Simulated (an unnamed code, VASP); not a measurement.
## BAs in two plane-wave programs

One calculation is typed for both programs; each brings its own data sets and cutoff. How far apart do they land?

Program: the unnamed code. Level of theory: plane waves, with VASP 6.6.1 beside it; zone-centre phonons at LDA. Results are calculated unless marked as measured.

## 1. Set-up

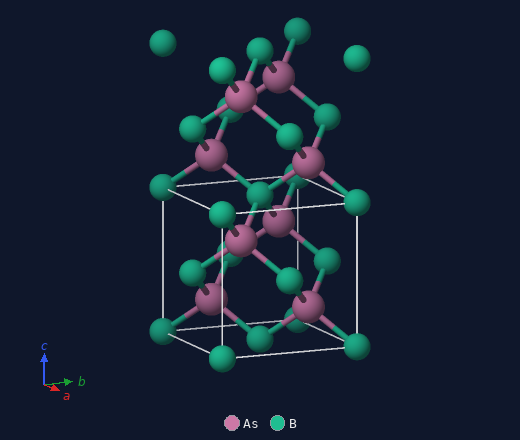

Start, viewed slightly off an axis; arsenic pink, boron teal. 1×1×2 cells are drawn. This picture shows the conventional cell, with its axes. Bonds to atoms that aren't drawn are left out. Some periodic images of atoms are drawn too.

Structure file:

```cif
data_structure
_symmetry_space_group_name_H-M 'P 1'
_symmetry_Int_Tables_number 1
_cell_length_a 3.3535
_cell_length_b 3.3535
_cell_length_c 3.3535
_cell_angle_alpha 60.000
_cell_angle_beta 60.000
_cell_angle_gamma 60.000
_cell_volume 26.67
loop_
_atom_site_label
_atom_site_type_symbol
_atom_site_fract_x
_atom_site_fract_y
_atom_site_fract_z
_atom_site_occupancy
As1 As 0.75000 0.75000 0.75000 1
B2 B 0.00000 0.00000 0.00000 1
```

## 2. VASP: zone-centre phonons, LDA

Second derivatives magnify differences that forces hide, and they need a tight electronic threshold.

Lines of VASP's logs that name or quote its potential files are left out.

File INCAR:

```
SYSTEM = BAs
PREC = Accurate
ENCUT = 450
EDIFF = 1E-08
NELM = 100
ISMEAR = 0
SIGMA = 0.03
LREAL = .FALSE.
ALGO = Normal
GGA = CA
NBANDS = 10
LORBIT = 11
LWAVE = .FALSE.
LCHARG = .FALSE.
KPAR = 2
IBRION = 8
LEPSILON = .TRUE.
ISIF = 2
```

File POSCAR:

```
BAs
1.0
    0.0000000000      2.3712535236      2.3712535236
    2.3712535236      0.0000000000      2.3712535236
    2.3712535236      2.3712535236      0.0000000000
As B
1 1
Direct
    0.7500000000      0.7500000000      0.7500000000
    0.0000000000      0.0000000000      0.0000000000
```

File KPOINTS:

```
Automatic mesh
0
Gamma
8 8 8
0 0 0
```

Potentials, in the order of the species: As and B (LDA family, release 64).

On the command line:

```sh
$ mpirun -np 2 vasp_std
```

Numbers of over 12 decimals in the logs are rounded to 6 here.

What it wrote:

```text
[banner, memory and clock lines left out]
running    2 mpi-ranks, on    1 nodes
 distrk:  each k-point on    1 cores,    2 groups
 distr:  one band on    1 cores,    1 groups

 POSCAR found type information on POSCAR AsB
 POSCAR found :  2 types and       2 ions
 LDA part: xc-table for (Slater(with rela. corr.)+CA(PZ))
 , standard interpolation
 POSCAR, INCAR and KPOINTS ok, starting setup
 FFT: planning ... GRIDC
 FFT: planning ... GRID_SOFT
 FFT: planning ... GRID
 WAVECAR not read
 entering main loop
       N       E                     dE             d eps       ncg     rms          rms(c)
DAV:   1     0.873901889814E+01    0.87390E+01   -0.34583E+03   580   0.629E+02
DAV:   2    -0.131075333592E+02   -0.21847E+02   -0.21148E+02   794   0.100E+02
DAV:   3    -0.136926174351E+02   -0.58508E+00   -0.58419E+00   678   0.165E+01
DAV:   4    -0.136941514465E+02   -0.15340E-02   -0.15339E-02   724   0.988E-01
DAV:   5    -0.136941537178E+02   -0.22713E-05   -0.22713E-05   682   0.345E-02    0.518E+00
DAV:   6    -0.130227529867E+02    0.67140E+00   -0.18231E+00   620   0.590E+00    0.245E+00
DAV:   7    -0.129372288560E+02    0.85524E-01   -0.21152E-01   694   0.246E+00    0.899E-01
DAV:   8    -0.129237080886E+02    0.13521E-01   -0.25095E-02   628   0.879E-01    0.103E-01
DAV:   9    -0.129237323554E+02   -0.24267E-04   -0.72165E-04   664   0.180E-01    0.588E-02
DAV:  10    -0.129237389102E+02   -0.65547E-05   -0.85245E-05   634   0.550E-02    0.141E-02
DAV:  11    -0.129237403139E+02   -0.14038E-05   -0.16120E-06   714   0.929E-03    0.130E-02
DAV:  12    -0.129237401433E+02    0.17060E-06   -0.80331E-07   648   0.398E-03    0.291E-03
DAV:  13    -0.129237401473E+02   -0.39801E-08   -0.29786E-08   658   0.125E-03
   1 F= -.12923740E+02 E0= -.12923740E+02  d E =-.224941E-29
 Linear response reoptimize wavefunctions to high precision
DAV:   1    -0.129237401477E+02   -0.35192E-09   -0.56330E-09   642   0.348E-04
DAV:   2    -0.129237401477E+02   -0.62528E-11   -0.12749E-10   370   0.941E-05
 Linear response G [H, r] |phi>, progress :
  Direction:   1
       N       E                     dE             d eps       ncg     rms
RMM:   1    -0.496038620611E+02   -0.49604E+02   -0.76532E+01  1447   0.458E+01
RMM:   2    -0.372006842913E+02    0.12403E+02   -0.27519E+00   963   0.109E+01
RMM:   3    -0.372171126690E+02   -0.16428E-01    0.65465E-03  1002   0.872E-01
RMM:   4    -0.372197197027E+02   -0.26070E-02    0.25970E-03  1028   0.946E-02
RMM:   5    -0.372199759565E+02   -0.25625E-03    0.27345E-04  1025   0.113E-02
RMM:   6    -0.372200014570E+02   -0.25500E-04    0.23692E-05  1025   0.226E-03
RMM:   7    -0.372200039937E+02   -0.25367E-05    0.30510E-06   933   0.105E-03
RMM:   8    -0.372200043984E+02   -0.40472E-06   -0.61703E-06   875   0.906E-04
RMM:   9    -0.372200044373E+02   -0.38921E-07   -0.52388E-06   814   0.892E-04
RMM:  10    -0.372200044217E+02    0.15611E-07    0.12279E-06   753   0.891E-04
RMM:  11    -0.372200044005E+02    0.21199E-07    0.46285E-05   694   0.893E-04
 Linear response G [H, r] |phi>, progress :
  Direction:   2
       N       E                     dE             d eps       ncg     rms
RMM:   1    -0.480031118130E+02   -0.48003E+02   -0.95815E+01  1441   0.435E+01
RMM:   2    -0.383002097633E+02    0.97029E+01   -0.17283E+00   954   0.938E+00
RMM:   3    -0.383289765666E+02   -0.28767E-01    0.16128E-02  1005   0.703E-01
RMM:   4    -0.383317047878E+02   -0.27282E-02    0.26315E-03  1024   0.765E-02
RMM:   5    -0.383319584581E+02   -0.25367E-03    0.27290E-04  1031   0.949E-03
RMM:   6    -0.383319837677E+02   -0.25310E-04    0.22795E-05  1029   0.212E-03
RMM:   7    -0.383319863032E+02   -0.25355E-05   -0.21617E-06   930   0.112E-03
RMM:   8    -0.383319866098E+02   -0.30662E-06   -0.42075E-06   871   0.101E-03
RMM:   9    -0.383319867101E+02   -0.10028E-06    0.25665E-06   824   0.994E-04
RMM:  10    -0.383319867142E+02   -0.40889E-08   -0.18911E-05   770   0.992E-04
RMM:  11    -0.383319867234E+02   -0.92447E-08   -0.47710E-05   689   0.992E-04
 Linear response G [H, r] |phi>, progress :
  Direction:   3
       N       E                     dE             d eps       ncg     rms
RMM:   1    -0.252404287087E+02   -0.25240E+02    0.11948E+02  1367   0.426E+01
RMM:   2    -0.224005119390E+02    0.28399E+01   -0.25213E+00   947   0.963E+00
RMM:   3    -0.223856543628E+02    0.14858E-01   -0.34826E-02   993   0.888E-01
RMM:   4    -0.223851635845E+02    0.49078E-03   -0.34868E-04  1026   0.967E-02
RMM:   5    -0.223851574472E+02    0.61373E-05   -0.16017E-05  1021   0.125E-02
RMM:   6    -0.223851571239E+02    0.32331E-06   -0.66583E-06   991   0.228E-03
RMM:   7    -0.223851570898E+02    0.34118E-07   -0.66782E-06   905   0.101E-03
RMM:   8    -0.223851570878E+02    0.19623E-08   -0.81403E-06   817   0.850E-04
RMM:   9    -0.223851570036E+02    0.84168E-07   -0.84175E-06   755   0.838E-04
RMM:  10    -0.223851570500E+02   -0.46395E-07   -0.77457E-05   684   0.835E-04
RMM:  11    -0.223851570808E+02   -0.30791E-07   -0.49885E-05   632   0.837E-04
 Linear response to external field (no local field effect), progress :
  Direction:   1
       N       E                     dE             d eps       ncg     rms          rms(c)
RMM:   1    -0.852617719083E+00   -0.85262E+00   -0.39842E+00  1306   0.333E+00
[...]
Linear response to external field, progress :
  Direction:   1
       N       E                     dE             d eps       ncg     rms          rms(c)
RMM:   1    -0.683098304746E+00   -0.68310E+00   -0.31559E+00  4242   0.298E+00
RMM:   2    -0.698807210470E+00   -0.15709E-01   -0.74022E-03  3108   0.401E-01    0.126E+00
RMM:   3    -0.683451134079E+00    0.15356E-01   -0.62951E-03  3191   0.456E-01    0.723E-01
RMM:   4    -0.705085763369E+00   -0.21635E-01   -0.82412E-03  3137   0.539E-01    0.729E-02
RMM:   5    -0.708348909698E+00   -0.32631E-02   -0.13569E-04  3238   0.729E-02    0.866E-03
RMM:   6    -0.708464458086E+00   -0.11555E-03   -0.13294E-06  3300   0.666E-03    0.457E-03
RMM:   7    -0.708526152864E+00   -0.61695E-04   -0.42010E-07  3304   0.294E-03    0.287E-04
RMM:   8    -0.708535142980E+00   -0.89901E-05   -0.24169E-07  3282   0.262E-04    0.108E-04
RMM:   9    -0.708531472544E+00    0.36704E-05   -0.24081E-07  2996   0.139E-04    0.234E-05
RMM:  10    -0.708531894146E+00   -0.42160E-06   -0.21695E-07  1881   0.652E-05    0.396E-06
 change of polarisation eV/A/(eV/A) component  1 :     1.334     0.420     0.229
 dielectric tensor                  component  1 :    10.050     2.851     1.554
 Linear response to external field, progress :
  Direction:   2
       N       E                     dE             d eps       ncg     rms          rms(c)
RMM:   1    -0.682736372159E+00   -0.68274E+00   -0.31522E+00  4242   0.298E+00
RMM:   2    -0.698803182143E+00   -0.16067E-01   -0.75927E-03  3110   0.403E-01    0.126E+00
RMM:   3    -0.683448608049E+00    0.15355E-01   -0.63077E-03  3190   0.456E-01    0.723E-01
RMM:   4    -0.705081889662E+00   -0.21633E-01   -0.82428E-03  3135   0.539E-01    0.729E-02
RMM:   5    -0.708348507422E+00   -0.32666E-02   -0.13379E-04  3241   0.729E-02    0.868E-03
RMM:   6    -0.708463753991E+00   -0.11525E-03   -0.66157E-07  3301   0.666E-03    0.456E-03
RMM:   7    -0.708524966038E+00   -0.61212E-04    0.30676E-08  3298   0.294E-03    0.287E-04
RMM:   8    -0.708534661353E+00   -0.96953E-05    0.11093E-07  3260   0.263E-04    0.108E-04
RMM:   9    -0.708531244885E+00    0.34165E-05    0.11907E-07  2999   0.141E-04    0.236E-05
RMM:  10    -0.708531882282E+00   -0.63740E-06    0.15779E-07  1876   0.674E-05    0.473E-06
 change of polarisation eV/A/(eV/A) component  2 :     0.407     1.334     0.200
 dielectric tensor                  component  2 :     2.764    10.050     1.359
 Linear response to external field, progress :
  Direction:   3
       N       E                     dE             d eps       ncg     rms          rms(c)
RMM:   1    -0.683095229484E+00   -0.68310E+00   -0.31558E+00  4244   0.298E+00
RMM:   2    -0.698808321332E+00   -0.15713E-01   -0.73462E-03  3108   0.401E-01    0.126E+00
RMM:   3    -0.683451659364E+00    0.15357E-01   -0.62864E-03  3191   0.456E-01    0.723E-01
RMM:   4    -0.705085913929E+00   -0.21634E-01   -0.82363E-03  3137   0.539E-01    0.729E-02
RMM:   5    -0.708346816710E+00   -0.32609E-02   -0.13588E-04  3239   0.729E-02    0.866E-03
RMM:   6    -0.708465347211E+00   -0.11853E-03   -0.13185E-06  3301   0.666E-03    0.457E-03
RMM:   7    -0.708528168509E+00   -0.62821E-04   -0.41602E-07  3302   0.294E-03    0.287E-04
RMM:   8    -0.708536070259E+00   -0.79018E-05   -0.24065E-07  3262   0.262E-04    0.108E-04
RMM:   9    -0.708533518200E+00    0.25521E-05   -0.23519E-07  2988   0.139E-04    0.236E-05
RMM:  10    -0.708531149058E+00    0.23691E-05   -0.19895E-07  1871   0.651E-05    0.432E-06
 change of polarisation eV/A/(eV/A) component  3 :     0.315     0.334     1.334
 dielectric tensor                  component  3 :     2.137     2.268    10.050
 Linear response DOF=           2
 Linear response progress:
  Degree of freedom:   1/  2
       N       E                     dE             d eps       ncg     rms          rms(c)
RMM:   1    -0.402174355058E-01   -0.40217E-01    0.28078E-02  4482   0.114E+00
RMM:   2    -0.378762218578E-01    0.23412E-02   -0.18087E-03  3032   0.213E-01    0.974E-02
RMM:   3    -0.376925391656E-01    0.18368E-03   -0.21437E-04  3216   0.266E-02    0.570E-02
RMM:   4    -0.377205402208E-01   -0.28001E-04   -0.21391E-04  3167   0.299E-02    0.316E-03
RMM:   5    -0.376988490707E-01    0.21691E-04   -0.28449E-05  3319   0.255E-03    0.839E-04
RMM:   6    -0.376940969794E-01    0.47521E-05   -0.14530E-05  3296   0.492E-04    0.135E-04
RMM:   7    -0.376935176280E-01    0.57935E-06   -0.14406E-05  3390   0.125E-04    0.454E-05
RMM:   8    -0.376935299016E-01   -0.12274E-07   -0.15350E-05  3266   0.718E-05    0.147E-05
RMM:   9    -0.376931799735E-01    0.34993E-06   -0.11682E-05  3467   0.602E-05    0.706E-07
RMM:  10    -0.376931101372E-01    0.69836E-07   -0.10761E-05  2592   0.559E-05    0.244E-07
RMM:  11    -0.376930936600E-01    0.16477E-07   -0.10690E-05  2140   0.559E-05    0.110E-07
RMM:  12    -0.376931267209E-01   -0.33061E-07   -0.10706E-05  1857   0.558E-05    0.365E-08
 first order change of Fermi-energy  -0.92916E-03
 force on displaced ion       1 direction 1 : -17.050  -0.000  -0.000
 Born effective charge ion    1 direction 1 :   0.507   0.000   0.000
 Linear response progress:
  Degree of freedom:   2/  2
       N       E                     dE             d eps       ncg     rms          rms(c)
RMM:   1    -0.439600150533E-01   -0.43960E-01   -0.55810E-04  4422   0.108E+00
RMM:   2    -0.408767362385E-01    0.30833E-02   -0.77639E-04  2984   0.213E-01    0.102E-01
RMM:   3    -0.409336403900E-01   -0.56904E-04   -0.47196E-06  3124   0.689E-02    0.533E-02
RMM:   4    -0.412241377393E-01   -0.29050E-03   -0.44355E-05  3062   0.636E-02    0.749E-03
RMM:   5    -0.412104433016E-01    0.13694E-04    0.91726E-06  3231   0.691E-03    0.726E-04
RMM:   6    -0.412089966816E-01    0.14466E-05    0.11003E-06  3245   0.566E-04    0.273E-04
RMM:   7    -0.412083815072E-01    0.61517E-06    0.58478E-07  3286   0.262E-04    0.487E-05
RMM:   8    -0.412084980956E-01   -0.11659E-06    0.27514E-07  3345   0.623E-05    0.133E-05
RMM:   9    -0.412084419475E-01    0.56148E-07    0.44258E-07  3464   0.433E-05    0.173E-06
RMM:  10    -0.412084081945E-01    0.33753E-07    0.71980E-07  3134   0.345E-05    0.407E-07
RMM:  11    -0.412083653883E-01    0.42806E-07    0.96730E-07  2364   0.336E-05    0.592E-08
 first order change of Fermi-energy   0.10958E-02
 force on displaced ion       2 direction 1 : -17.051   0.000   0.000
 Born effective charge ion    2 direction 1 :  -0.604   0.000   0.000
 Born effective charges drift removed
 Linear response finished
```

Parts of OUTCAR (step 2):

```text
ion  position               nearest neighbor table
   1  0.750  0.750  0.750-   2 2.05   2 2.05   2 2.05   2 2.05
   2  0.000  0.000  0.000-   1 2.05   1 2.05   1 2.05   1 2.05

  LATTYP: Found a face centered cubic cell.
 ALAT       =     4.7425070472

 Subroutine GETGRP returns: Found 24 space group operations
 (whereof 24 operations were pure point group operations)

The static configuration has the point symmetry T_d .

 Found     29 irreducible k-points:

   k-points           NKPTS =     29   k-points in BZ     NKDIM =     29   number of bands    NBANDS=     10

   dimension x,y,z NGX =    24 NGY =   24 NGZ =   24
   dimension x,y,z NGXF=    48 NGYF=   48 NGZF=   48

   ENCUT  =  450.0 eV  33.07 Ry    5.75 a.u.   5.80  5.80  5.80*2*pi/ulx,y,z

   NELECT =       8.0000    total number of electrons

 k-points in reciprocal lattice and weights: Automatic mesh
   0.00000000  0.00000000  0.00000000       0.002
   0.12500000  0.00000000  0.00000000       0.016
   0.25000000  0.00000000  0.00000000       0.016
   0.37500000  0.00000000  0.00000000       0.016
   0.50000000  0.00000000  0.00000000       0.008
   0.12500000  0.12500000  0.00000000       0.012
   0.25000000  0.12500000  0.00000000       0.047
   0.37500000  0.12500000  0.00000000       0.047
   0.50000000  0.12500000  0.00000000       0.047
[...]
-0.37500000  0.50000000  0.12500000       0.023
  -0.25000000  0.50000000  0.25000000       0.012

 average (electrostatic) potential at core
       1 -51.7672       2 -31.6714

  Total       -0.0010054     -0.0010054     -0.0010054      0.0000000      0.0000000     -0.0000000
  in kB       -0.0604067     -0.0604067     -0.0604067      0.0000000      0.0000000     -0.0000000
  external PRESSURE =      -0.0604067 kB  Pullay stress =       0.0000000 kB

  energy-cutoff  :      450.00
  volume of cell :       26.67
      direct lattice vectors                 reciprocal lattice vectors
     0.000000000  2.371253524  2.371253524    -0.210858938  0.210858938  0.210858938
     2.371253524  0.000000000  2.371253524     0.210858938 -0.210858938  0.210858938
     2.371253524  2.371253524  0.000000000     0.210858938  0.210858938 -0.210858938

 POSITION                                       TOTAL-FORCE (eV/Angst)
 -----------------------------------------------------------------------------------
      3.55688      3.55688      3.55688         0.000000     -0.000000      0.000000
      0.00000      0.00000      0.00000        -0.000000      0.000000     -0.000000
 -----------------------------------------------------------------------------------
    total drift:                               -0.000000     -0.000000     -0.000000

 MACROSCOPIC STATIC DIELECTRIC TENSOR (including local field effects in DFT)
 ------------------------------------------------------
          10.050287     0.000000     0.000000
           0.000000    10.050287     0.000000
          -0.000000     0.000000    10.050287
 ------------------------------------------------------

 PIEZOELECTRIC TENSOR (including local field effects)  for field in x, y, z        (C/m^2)
          XX          YY          ZZ          XY          YZ          ZX
  --------------------------------------------------------------------------------
  x    -0.00000     0.00000     0.00000     0.00000    -0.10460     0.00000
  y    -0.00000    -0.00000    -0.00000     0.00000     0.00000    -0.10460
  z    -0.00000    -0.00000    -0.00000    -0.10460     0.00000     0.00000

 BORN EFFECTIVE CHARGES (including local field effects) (in |e|, cummulative output)
 ---------------------------------------------------------------------------------
 ion    1
    1     0.55268     0.00000     0.00000
    2    -0.00000     0.55268    -0.00000
    3     0.00000     0.00000     0.55268
 ion    2
    1    -0.55268     0.00000     0.00000
    2     0.00000    -0.55268     0.00000
    3     0.00000     0.00000    -0.55268

 Eigenvectors and eigenvalues of the dynamical matrix
 ----------------------------------------------------

   1 f  =   21.002181 THz   131.960598 2PiTHz  700.557363 cm-1    86.858004 meV
             X         Y         Z           dx          dy          dz
      3.556880  3.556880  3.556880    -0.293021    0.200571   -0.000000
      0.000000  0.000000  0.000000     0.771422   -0.528032    0.000000

   2 f  =   21.002181 THz   131.960598 2PiTHz  700.557363 cm-1    86.858004 meV
             X         Y         Z           dx          dy          dz
      3.556880  3.556880  3.556880     0.000000    0.000000   -0.355092
      0.000000  0.000000  0.000000     0.000000    0.000000    0.934831

   3 f  =   21.002181 THz   131.960598 2PiTHz  700.557363 cm-1    86.858004 meV
             X         Y         Z           dx          dy          dz
      3.556880  3.556880  3.556880    -0.200571   -0.293021   -0.000000
      0.000000  0.000000  0.000000     0.528032    0.771422   -0.000000

   4 f/i=    0.000339 THz     0.002130 2PiTHz    0.011309 cm-1     0.001402 meV
             X         Y         Z           dx          dy          dz
      3.556880  3.556880  3.556880     0.921610   -0.156601   -0.004543
      0.000000  0.000000  0.000000     0.350070   -0.059484   -0.001726

   5 f/i=    0.000339 THz     0.002130 2PiTHz    0.011309 cm-1     0.001402 meV
             X         Y         Z           dx          dy          dz
      3.556880  3.556880  3.556880    -0.156571   -0.921607    0.006047
      0.000000  0.000000  0.000000    -0.059473   -0.350068    0.002297

   6 f/i=    0.000339 THz     0.002130 2PiTHz    0.011309 cm-1     0.001402 meV
             X         Y         Z           dx          dy          dz
      3.556880  3.556880  3.556880     0.005492    0.005201    0.934801
      0.000000  0.000000  0.000000     0.002086    0.001976    0.355080

 MACROSCOPIC STATIC DIELECTRIC TENSOR IONIC CONTRIBUTION
 ------------------------------------------------------
           0.121566    -0.000000     0.000000
          -0.000000     0.121566    -0.000000
           0.000000    -0.000000     0.121566
 ------------------------------------------------------

 ELASTIC MODULI CONTR FROM IONIC RELAXATION (kBar)
 Direction    XX          YY          ZZ          XY          YZ          ZX
 --------------------------------------------------------------------------------
 XX          -0.0000     -0.0000     -0.0000     -0.0000      0.0000     -0.0000
 YY          -0.0000     -0.0000     -0.0000     -0.0000     -0.0000      0.0000
 ZZ          -0.0000     -0.0000     -0.0000      0.0000     -0.0000     -0.0000
 XY          -0.0000     -0.0000      0.0000   -195.6263      0.0000      0.0000
 YZ           0.0000     -0.0000     -0.0000      0.0000   -195.6263      0.0000
 ZX          -0.0000      0.0000     -0.0000      0.0000      0.0000   -195.6263
 --------------------------------------------------------------------------------

 PIEZOELECTRIC TENSOR IONIC CONTR  for field in x, y, z        (C/m^2)
          XX          YY          ZZ          XY          YZ          ZX
  --------------------------------------------------------------------------------
  x     0.00000     0.00000     0.00000     0.00000     0.14511     0.00000
  y     0.00000    -0.00000     0.00000    -0.00000    -0.00000     0.14511
  z     0.00000     0.00000     0.00000     0.14511     0.00000     0.00000
```

(Part 1 of 2 ends here.)

[Lines on the potential files, build, host, timing and source positions are cut from VASP's logs without a mark.]

[Logs are printed without paths, hosts, clocks, repeated set-up lines and the standing remarks that a program may print on its own settings, such as how far it seeks lower states.]

[Hosts, paths, dates, database ids (printed as entryN), source tags and the programs' standing remarks are cut or masked in the printed files.]
